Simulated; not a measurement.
# LiMgH (singlet): inputs that go wrong at angle Li1–Mg2–H3 = 84.1°

2 inputs are run for LiMgH (singlet) as typed; the log has to tell whether the result can be used and what must change.

Method: the settings change from run to run; program: unnamed code, Gaussian basis.

24 further runs of the same task are left out: 14 for a known fault of the program, 6 that didn't finish, 4 set aside as unsound or not needed.

**1. The geometry**

The geometry derives from a PBE0/def2-TZVP stationary point (not a proven minimum). One angle is set to the value named; bond lengths are kept.

3 atoms, charge 0, spin multiplicity 1.

Atoms are counted from 1 here; the program's logs count them from 0.

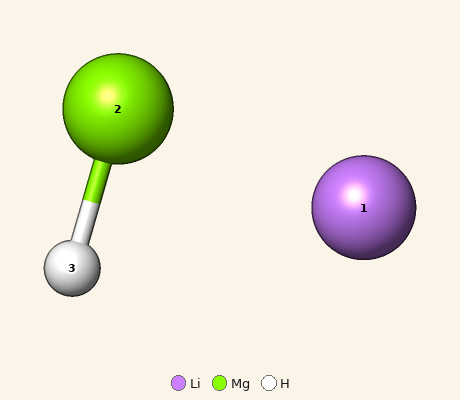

The structure; lithium purple, magnesium green, hydrogen white; atoms are numbered from 1 in the order of the file.

**2. Input 1**

Contents of in.yaml:

```yaml
crystal:
  periodic: [false, false, false]
  atoms:
    - {symbol: Li, position_ang: [1.585326, 0.000000, 1.503044]}
    - {symbol: Mg, position_ang: [-0.486343, 0.000000, -0.365572]}
    - {symbol: H, position_ang: [0.810390, 0.000000, -1.535207]}
basis:
  gaussian: {orbitals: 6-31G}
correlation: {active_space: {window: {electrons: 6, orbitals: 2}}}
```

The run is started by

```sh
dft run in.yaml --threads 1 --pin off --events-out ev --progress --plain --max-ram 2393MiB
```

Log:

```text
Functional definition: HF
  name "HF"
  cite "Fock, Z. Phys. 61, 126 (1930) doi:10.1007/BF01340294"
  parent pbe
  exchange = exact_x
  correlation = 0
290 factors; integrals over basis functions are off by at most 1.3e-4 eV
mean field evaluation 1: about -5647.1858 eV, gradient 6.8e0 eV
mean field evaluation 2: about -5647.2140 eV, gradient 6.9e0 eV
mean field evaluation 4: about -5647.6863 eV, gradient 4.8e-1 eV
mean field evaluation 8: about -5647.6906 eV, gradient 1.1e-3 eV
mean field -5647.69057149 eV, -207.5488003600 hartree, gradient 1.2e-6 eV, S^2 0.000000; 0 other end points of the search recorded, 0 dependent functions left out
reference -5647.69057149 eV, -207.5488003600 hartree; 8, 8 occupied and 16, 16 virtual orbitals, 290 factors
Error: 6 electrons in 2 orbitals form no window around the highest filled level of the reference
```

Run time: 0.15 s. Hardware: 1 thread of Arm Neoverse V1, shared host.

What is wrong: The run stopped with an error. The active window can't be built from these electrons and orbitals. Cure: choose counts that fit the spin, the electrons and the basis.

**3. Input 2**

Contents of in.yaml:

```yaml
crystal:
  periodic: [false, false, false]
  atoms:
    - {symbol: Li, position_ang: [1.585326, 0.000000, 1.503044]}
    - {symbol: Mg, position_ang: [-0.486343, 0.000000, -0.365572]}
    - {symbol: H, position_ang: [0.810390, 0.000000, -1.535207]}
basis:
  gaussian: {orbitals: def2-mTZVP}
correlation: {active_space: {ras: {orbitals: [8, 0, 17], electrons: 36, max_holes: 2, max_particles: 2}, fixed_orbitals: true}}
```

Launched as before.

Log:

```text
Functional definition: HF
  name "HF"
  cite "Fock, Z. Phys. 61, 126 (1930) doi:10.1007/BF01340294"
  parent pbe
  exchange = exact_x
  correlation = 0
285 factors; integrals over basis functions are off by at most 1.8e-4 eV
mean field evaluation 1: about -5647.3922 eV, gradient 7.4e0 eV
mean field evaluation 2: about -5647.3927 eV, gradient 7.4e0 eV
mean field evaluation 4: about -5647.8110 eV, gradient 4.2e-1 eV
mean field evaluation 8: about -5647.8129 eV, gradient 7.2e-4 eV
mean field -5647.81285540 eV, -207.5532942111 hartree, gradient 9.9e-7 eV, S^2 0.000000; 0 other end points of the search recorded, 0 dependent functions left out
reference -5647.81285540 eV, -207.5532942111 hartree; 8, 8 occupied and 17, 17 virtual orbitals, 285 factors
Error: 36 electrons in 25 orbitals form no window around the highest filled level of the reference
```

Wall time 0.12 s (1 thread of Arm Neoverse V1, shared host).

Diagnosis: The run stopped with an error. The electron count of the restricted space is wrong. Fix: count the correlated electrons again.

**4. How the runs ended**

| input | level | ended | cause | time |
| --- | --- | --- | --- | --- |
| 1 | CASSCF(6,2)/6-31G | stopped by an error | the active window can't be built from these electrons and orbitals | 0.15 s |
| 2 | CISD/def2-mTZVP | stopped by an error | the electron count of the restricted space is wrong | 0.12 s |

2 stopped by an error.
